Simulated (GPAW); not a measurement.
## BaF2 (Fm-3m): how ε∞ follows the gap

The empty bands of BaF2 (Fm-3m) are shifted up rigidly by Δ, and ε∞ is computed for each shift.

Symmetry: Fm-3m, No. 225, cubic system. The conventional cell has a = 6.200 Å, b = 6.200 Å, c = 6.200 Å, α = 90.00°, β = 90.00°, γ = 90.00°. Ba on site a is surrounded by 8 F at 2.68 Å. F on site c has 4 Ba at 2.68 Å as nearest neighbours.

Method: GPAW 26.7.0, PBE, RPA, k-mesh 8×8×8, local fields up to 50 eV, Lorentzian half width 0.15 eV.

Launch of the response step: `OMP_NUM_THREADS=1 python df.py`. The series took 89 s in all, its band step included, on 1 thread of Arm Neoverse V2 (shared host).

| Δ (eV) | ε∞ |
| --- | --- |
| 0.00 | 2.242 |
| 0.40 | 2.207 |
| 0.80 | 2.173 |
| 1.20 | 2.142 |
| 1.60 | 2.113 |
| 2.00 | ? |

With one effective transition at E₀ and fixed dipole strength, ε∞ − 1 = A/(E₀ + Δ), so 1/(ε∞ − 1) is linear in Δ.

Working, on the rows shown:

| x = Δ (eV) | y = 1/(ε∞ − 1) |
| --- | --- |
| 0 | 0.805153 |
| 0.4 | 0.8285 |
| 0.8 | 0.852515 |
| 1.2 | 0.875657 |
| 1.6 | 0.898473 |

Means: x̄ = 0.8, ȳ = 0.85206. Σ(x − x̄)(y − ȳ) = 0.09352, Σ(x − x̄)² = 1.6. Slope = 0.09352 / 1.6 = 0.05845; intercept = ȳ − slope · x̄ = 0.8053. Turned back into ε∞, the line misses the rows shown by at most 0.00063.

Q: Predict the last column of the withheld row from the fit.

A: At x = 2 the line gives y = 0.9222, that is 2.084. The run gave 2.085, so the extrapolation is off by 0.00063, 0.4 % of the range in the table.

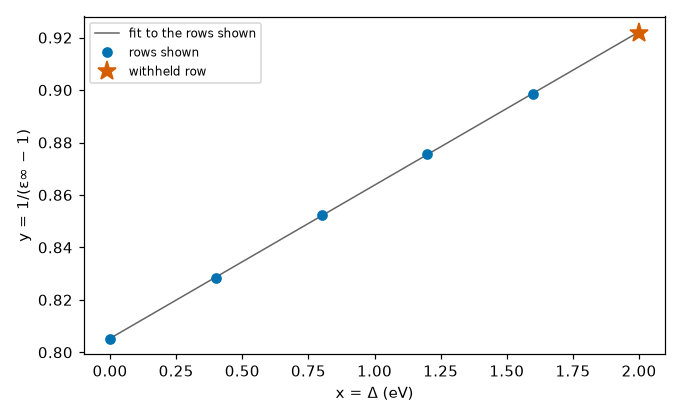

Refitted with all rows, the slope is 0.05826 and the intercept 0.8054. These give E₀ = intercept/slope = 13.8 eV, far above the least direct gap of 6.86 eV: most of the screening comes from transitions well over the edge. Over the first step ε∞ falls by 4 % per eV. Excitons are left out; PBE gaps are as a rule too small. The values come from a sum over the points of one k-mesh and carry its error, which grows as the direct gap shrinks. This version of GPAW has incomplete matrix elements in the optical limit, which can lower ε − 1 by up to a tenth where first-row anions or d states rule. Spin-orbit coupling is left out.
